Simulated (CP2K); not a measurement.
System: BaHg, space group Pm-3m (No. 221).

The given structure:
```
CELL_PARAMETERS angstrom
4.17876 0.00000 0.00000
0.00000 4.17876 0.00000
0.00000 0.00000 4.17876
ATOMIC_POSITIONS crystal
Hg 0.50000 0.50000 0.50000
Ba 0.00000 0.00000 0.00000
```

Method: DFT in Gaussian orbitals with a plane-wave density, no spin polarisation; energies at scaled volumes of the given cell, shape and fractions fixed, counted from the fit's minimum, third-order Birch-Murnaghan fit (CP2K 2026.2). Level: PBE.

k mesh 7×7×7; occupations Fermi–Dirac; smearing width 0.05 eV; potentials GTH PBE with UZH TZVP basis; density cutoff 6123 eV; program settings ngrids 5, rel cutoff ry 60, cutoff ry 450, basis sets Hg TZVP-MOLOPT-PBE-GTH-q12, basis sets Ba TZVP-MOLOPT-PBE-GTH-q10.

Describe the result: the energy against volume. The volume takes the values 34.30, 35.03, 35.76, 36.48, 37.21, 37.94, 38.67 Å³/atom.

A third-order Birch–Murnaghan fit gives V0 = 37.54 Å³/atom, B0 = 23 GPa and B′ = 4.9. The energy is 24.00 meV/atom at volume 34.30 Å³/atom and 2.32 meV/atom at 38.67 Å³/atom; the lowest computed point is at volume 37.21 Å³/atom (0.20 meV/atom), and no other minimum shows.

```csv
volume (Å³/atom),energy (meV/atom)
34.30,24.00
35.03,13.83
35.76,6.69
36.48,2.24
37.21,0.20
37.94,0.31
38.67,2.32
```

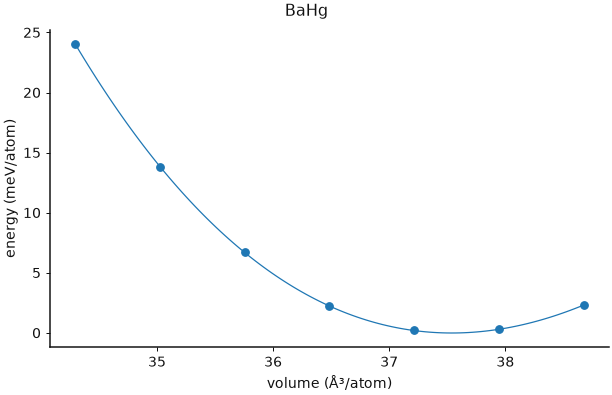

Note: spin-orbit coupling left out, heavy elements.

Run time: the PBE equation of state behind this (2 atoms in its input) took 6.5 min (wall time) on one thread of Arm Neoverse V1. The host was shared, so the time is rough.
